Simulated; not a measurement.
# Electron bands of Cs₃Pb₂Br₇

A slab with the composition Cs₃Pb₂Br₇, 11.9 Å thick, a = 5.936 Å in the plane. These bands were calculated with the r²SCAN functional and spin–orbit coupling (a plane-wave cutoff of 500 eV and 6 × 6 × 1 k-points). Zero is the top of the valence band.

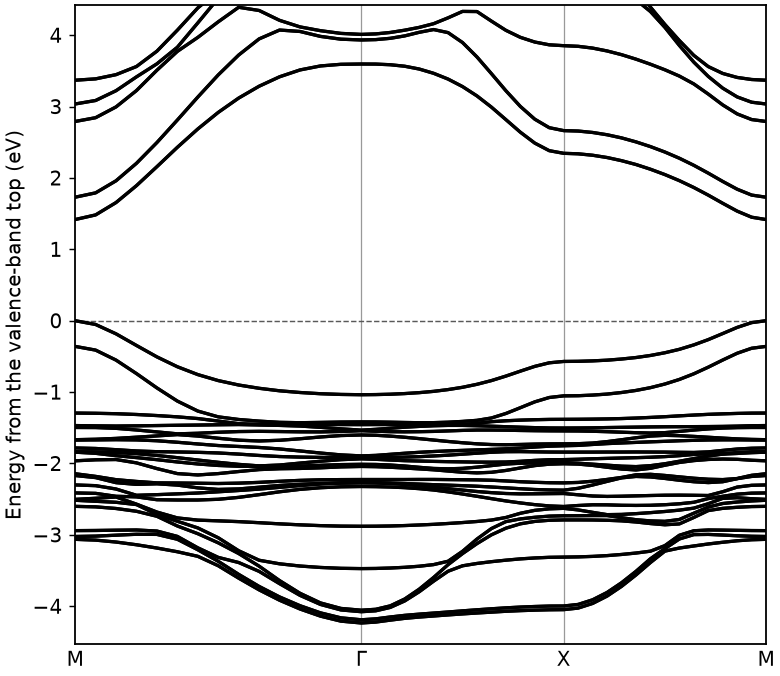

Both band edges lie at M on this path. The smallest gap on the path, 1.42 eV, is a vertical one to within 0.01 eV. The top valence bands (21 of them) reach down to −4.2 eV.

```
point  highest filled (eV)  lowest empty (eV)  difference (eV)
    M                 0.00               1.42             1.42
    Γ                −1.04               3.60             4.63
    X                −0.57               2.35             2.92
```

Run time: 35 min on 4 threads of Intel Xeon at 2.50GHz (Skylake/Cascade Lake), shared host (SCF and bands, r2SCAN, spin-orbit, Cs3Pb2Br7, 12 atoms, k-mesh 6×6×1, cutoff 500 eV).
